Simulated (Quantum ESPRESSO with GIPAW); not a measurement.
# LaVO₄: what parts the ¹⁷O shieldings of O(1) and O(3)

LaVO₄, monoclinic, space group P2₁/c (No. 14). The magnetic shielding tensors come from a GIPAW calculation (PBEsol, Quantum ESPRESSO), with the atoms as given. The method adds up four parts: the currents of the core electrons, of the valence electrons as smooth waves, and two corrections for what these waves miss close to the nucleus, one diamagnetic and one paramagnetic.

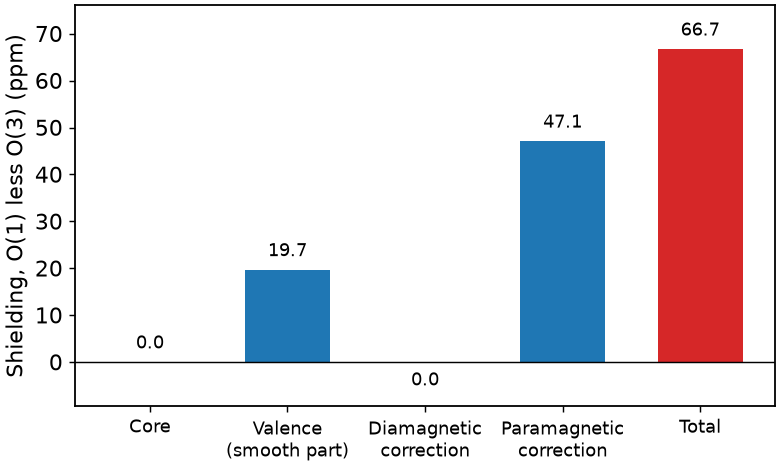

| site | neighbours | core | valence | diamagnetic corr. | paramagnetic corr. | shielding (ppm) |
| --- | --- | --- | --- | --- | --- | --- |
| O(3) | one V and two La at 1.70 to 2.53 Å | 270.5 | −135.7 | 17.2 | −600.0 | −448.0 |
| O(2) | one V and two La at 1.70 to 2.68 Å | 270.5 | −128.5 | 17.1 | −583.5 | −424.4 |
| O(4) | one V and two La at 1.72 to 2.53 Å | 270.5 | −124.0 | 17.2 | −572.6 | −409.0 |
| O(1) | one V and three La at 1.72 to 2.89 Å | 270.5 | −116.0 | 17.1 | −553.0 | −381.3 |

O(1) is shielded by 66.7 ppm more than O(3). Most of this, 47.1 ppm, comes from the paramagnetic correction. The core, though it shields strongly, is taken from the free atom and drops out of the difference. The paramagnetic part depends on how easily the field mixes filled with empty states around the atom, which is where neighbours and bonds tell.

Measured cost of this study's runs, whether or not they are used above (PBEsol, LaVO4, 24 atoms, k-mesh 3×2×2, cutoff 85 Ry), all on 8 MPI ranks of Intel Xeon Platinum 8581C at 2.10GHz (Emerald Rapids), shared host:

| program | run | wall time |
| --- | --- | --- |
| Quantum ESPRESSO's pw.x | SCF | 7.3 min |
| Quantum ESPRESSO's gipaw.x | NMR shieldings | 33 min |

Each time is that of one step. Some steps read the files of earlier runs, which need not all be listed here.

[This study's Quantum ESPRESSO runs used a patched development version (8.0dev).]
